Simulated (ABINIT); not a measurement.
# BN (P6_3mc): G0W0 with ABINIT, start to end, part 3 of 3

How does a plane-wave GW calculation on BN (P6_3mc) run from the first input to the gap?

ABINIT 10.8.3; PBEsol and many-body steps on it, plane waves. Known limits of the many-body steps: not at the basis limit; coarse k mesh.

So far. Step 4 (Empty states on the mesh, 3×3×2 mesh, 27 bands): On this mesh the gap is 5.041 eV. Step 5 (Screening, 3×3×2 mesh, 23 bands, screening to 106.1 eV): Local fields lower ε∞ by 4 %. On a Γ-centred mesh this coarse the value itself is usually too large, while a short band sum pulls it down.

The database entry behind the starting cell has ideal inner coordinates that were not refined, so it need not match the best structure at ambient conditions.

### Step 6. Self-energy, 3×3×2 mesh, 23 bands, screening to 106.1 eV

The self-energy is evaluated for the states that the input lists, and the levels follow from it, in one-shot runs by the linearised quasiparticle equation.

This step: G0W0 on PBEsol, plane waves, norm-conserving pseudopotentials.

File run.abi:

```
acell 3*1.0 Angstrom
rprim 
  2.536000000002 -0.000000000000 0.000000000000
  -1.268000000000 2.196240423999 0.000000000000
  0.000000000000 0.000000000000 4.199000000000
ntypat 2
znucl 5 7
natom 4
typat 1 1 2 2
xred 
  0.666666666667 0.333333333333 0.000000000000
  0.333333333333 0.666666666667 0.500000000000
  0.666666666667 0.333333333333 0.375000000000
  0.333333333333 0.666666666667 0.875000000000
pp_dirpath "pseudos"
pseudos "B.upf, N.upf"
ecut 36
ngkpt 3 3 2
nshiftk 1
shiftk 0 0 0
kptopt 1
chksymbreak 0
istwfk *1
occopt 1
irdwfk 1
optdriver 4
nband 23
gwcalctyp 0
ecutsigx 36
symsigma 1
nkptgw 2
kptgw 
  0.0000000000 0.0000000000 0.0000000000
  0.3333333333 0.3333333333 0.0000000000
bdgw 
  7 10
  7 11
ecuteps 3.9
irdscr 1
ppmodel 1
indata_prefix "in"
outdata_prefix "out"
tmpdata_prefix "tmp"
```

Command:

```bash
$ OMP_NUM_THREADS=1 mpirun -n 4 abinit run.abi > log
```

Numbers of over 12 decimals in the logs are rounded to 6 here.

The program printed:

```text
.Version 10.8.3 of ABINIT. v10.8.2 released Aug 2026.

 Symmetries : space group P6_3 m c (#186); Bravais hP (primitive hexag.)
[... echo of the input left out ...]
== DATASET  1 ==================================================================
-   mpi_nproc: 4, omp_nthreads: 1 (-1 if OMP is not activated)

--- !DatasetInfo
iteration_state: {dtset: 1, }
dimensions: {natom: 4, nkpt: 6, mband: 23, nsppol: 1, nspinor: 1, nspden: 1, mpw: 1677, }
cutoff_energies: {ecut:  36.0, pawecutdg:  -1.0, }
electrons: {nelect:   1.60000000E+01, charge:   0.00000000E+00, occopt:   1.00000000E+00, tsmear:   1.00000000E-02, }

 SIGMA: Calculation of the GW corrections

 Based on a program developped by R.W. Godby, V. Olevano, G. Onida, and L. Reining.
 Incorporated in ABINIT by V. Olevano, G.-M. Rignanese, and M. Torrent.
.Using double precision arithmetic ; gwpc =  8

[... cell and pseudopotentials left out ...]
--------------------------------------------------------------------------------

 ==== K-mesh for the wavefunctions ====
 Number of points in the irreducible wedge :     6
[... list of points left out ...]
 Together with 12 symmetry operations and time-reversal symmetry
 yields    18 points in the full Brillouin Zone.

 ==== Q-mesh for screening function ====
 Number of points in the irreducible wedge :     6
[... list of points left out ...]
 Together with 12 symmetry operations and time-reversal symmetry
 yields    18 points in the full Brillouin Zone.

 vcoul_init : cutoff-mode = AUXILIARY_FUNCTION
 q-points for optical limit:   1
     1)      0.000010    0.000020    0.000030
 setmesh: FFT mesh size selected  =    27x   27x   48
          total number of points  =        34992

 Number of electrons calculated from density =   16.0000; Expected =   16.0000
 average of density, n =  0.101379
 r_s =    1.3304
 omega_plasma =   30.7135 [eV]

 === KS Band Gaps ===
  >>>> For spin  1
   Minimum direct gap =   8.4459 [eV], located at k-point      :   0.0000  0.0000  0.0000
   Fundamental gap    =   5.0411 [eV], Top of valence bands at :   0.0000  0.0000  0.0000
                                       Bottom of conduction at :   0.3333  0.3333  0.0000
 SIGMA fundamental parameters:
 PLASMON POLE MODEL  1
 number of plane-waves for SigmaX                 1677
 number of plane-waves for SigmaC and W             55
 number of plane-waves for wavefunctions          1677
 number of bands                                    23
 number of independent spin polarizations            1
 number of spinorial components                      1
 number of k-points in IBZ                           6
 number of q-points in IBZ                           6
 number of symmetry operations                      12
 number of k-points in BZ                           18
 number of q-points in BZ                           18
 number of frequencies for dSigma/dE                 9
 frequency step for dSigma/dE [eV]                0.25
 number of omega for Sigma on real axis              0
 max omega for Sigma on real axis  [eV]           0.00
 zcut for avoiding poles [eV]                     0.10

 EPSILON^-1 parameters (SCR file):
 dimension of the eps^-1 matrix on file             55
 dimension of the eps^-1 matrix used                55
 number of plane-waves for wavefunctions          1677
 number of bands                                    23
 number of q-points in IBZ                           6
 number of frequencies                               2
 number of real frequencies                          1
 number of imag frequencies                          1

 matrix elements of self-energy operator (all in [eV])

 Perturbative Calculation

--- !SelfEnergy_ee
iteration_state: {dtset: 1, }
kpoint     : [   0.000,    0.000,    0.000, ]
spin       : 1
KS_gap     :    8.446
QP_gap     :   10.568
Delta_QP_KS:    2.122
data: !SigmaeeData |
     Band     E0 <VxcDFT>   SigX SigC(E0)      Z dSigC/dE  Sig(E)    E-E0       E
        7   8.522 -18.525 -22.211   4.012   0.837  -0.195 -18.253   0.272   8.794
        8   8.522 -18.525 -22.211   4.012   0.837  -0.195 -18.253   0.272   8.794
        9  16.968 -13.576  -6.745  -4.026   0.854  -0.172 -11.181   2.395  19.363
       10  16.968 -13.576  -6.745  -4.026   0.854  -0.172 -11.181   2.395  19.363

--- !SelfEnergy_ee
iteration_state: {dtset: 1, }
kpoint     : [   0.333,    0.333,    0.000, ]
spin       : 1
KS_gap     :   10.530
QP_gap     :   12.729
Delta_QP_KS:    2.199
data: !SigmaeeData |
     Band     E0 <VxcDFT>   SigX SigC(E0)      Z dSigC/dE  Sig(E)    E-E0       E
        7   3.033 -16.107 -21.018   4.475   0.822  -0.216 -16.465  -0.358   2.676
        8   3.033 -16.108 -21.018   4.475   0.822  -0.216 -16.465  -0.358   2.676
        9  13.563 -12.056  -6.379  -3.551   0.866  -0.155 -10.215   1.841  15.404
       10  22.069 -15.753  -7.525  -4.829   0.828  -0.208 -12.940   2.813  24.882
       11  22.069 -15.753  -7.525  -4.829   0.828  -0.208 -12.940   2.813  24.882

== END DATASET(S) ==============================================================
================================================================================

 -outvars: echo values of variables after computation  --------
           etotal      0.0000000000E+00
            nband          23
             nkpt           6
          spgroup         186
 [... the other variables as echoed above ...]

 Calculation completed.
```

Run time: 1.8 s. Hardware: 4 MPI ranks of Arm Neoverse V2, shared host; peak memory 0.09 GiB.

This step gave:

| Item | Value |
| --- | --- |
| G0W0 gap on the points computed | 6.610 eV |
| starting gap on the mesh | 5.041 eV |
| k of the valence top | 0, 0, 0 |
| k of the conduction bottom | 0.3333, 0.3333, 0 |
| Z at the valence top | 0.837 |
| Z at the conduction bottom | 0.866 |
| least direct G0W0 gap on the computed points | 10.57 eV |

The gap on the mesh goes from 5.04 eV to 6.61 eV, a correction of +1.57 eV.

Limits: finite bands, cutoff and mesh; coarse k mesh. v1 is the top filled band, c1 the lowest empty one. Levels before and after the correction, in eV, zero at the valence-band top of each column:

```tsv
	conduction bottom	valence top
Kohn-Sham	5.04	0.00
G0W0	6.61	0.00
```

```tsv
	level	energy (eV)
Kohn-Sham	Γ v2-v1	0.000
Kohn-Sham	Γ c1-c2	8.446
Kohn-Sham	(0.333 0.333 0) v2-v1	-5.489
Kohn-Sham	(0.333 0.333 0) c1	5.041
Kohn-Sham	(0.333 0.333 0) c2-c3	13.547
G0W0	Γ v2-v1	0.000
G0W0	Γ c1-c2	10.569
G0W0	(0.333 0.333 0) v2-v1	-6.118
G0W0	(0.333 0.333 0) c1	6.610
G0W0	(0.333 0.333 0) c2-c3	16.088
```

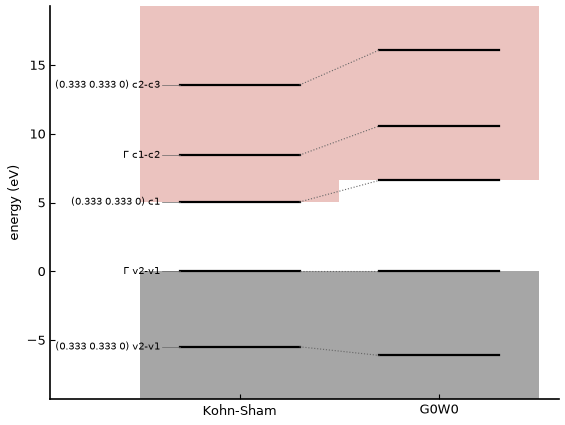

Levels before and after the correction. Shaded: valence and conduction bands.

### Step 7. Where the time went

Times are wall times on 4 MPI ranks of Arm Neoverse V2, shared host, good to a factor of about two.

```tsv
step	time	share	memory (GiB)
ground state	8 s	35 %	0.26
bands along the symmetry lines	8.6 s	38 %	0.25
empty states on the mesh	2.5 s	11 %	0.07
screening	1.8 s	8 %	0.07
self-energy	1.8 s	8 %	0.09
```

### Step 8. What came out

* PBEsol gap: 5.04 eV, indirect
* G0W0 gap on the mesh: 6.61 eV
* GW settings: 3×3×2 mesh, 23 bands, screening to 106.1 eV, Godby-Needs plasmon pole
* known limits: not at the basis limit; coarse k mesh

What this shows: G0W0 moves the gap on the mesh from 5.04 eV to 6.61 eV (+1.57 eV), with Z of 0.84 and 0.87 at the edges. Local fields lower the RPA ε∞ on this mesh from 5.47 to 5.22; a Γ-centred mesh this coarse tends to raise both, most where the direct gap is narrow, while a short band sum lowers them. Only 2 of the mesh's irreducible points were corrected, so a valley elsewhere could overtake. Bands and cutoff are finite, so the gap is not at the basis limit. The miss can reach some tenths of an eV and take either sign; the mesh is an error of its own. In the G0W0 run levels were corrected at 2 k points alone, so a gap called «on the mesh» is the least over those, and an edge elsewhere would be missed. The 3×3×2 mesh is coarse for this cell, which bears on the long-range parts of exchange and screening.

[Paths, hosts, dates, memory and timing lines, banners, echoed tables and standing remarks are left out of the program output.]

[Logs are printed without paths, hosts, clocks, repeated set-up lines and the standing remarks that a program may print on its own settings, such as how far it seeks lower states.]

[Runs of the session that timed out or met a known fault of the program may be left out.]

[Hosts, paths, dates, database ids (printed as entryN), source tags and the programs' standing remarks are cut or masked in the printed files.]

[G0W0 gaps are taken among the corrected bands and points alone; a level outside them can change the order at an edge.]

[Where the unnamed code stands beside ABINIT at settings called matched, ABINIT's density can come from a denser mesh and the files from another edition; pairs whose starting gaps differed by over 0.03 eV were left out, so agreement reads better than it is.]
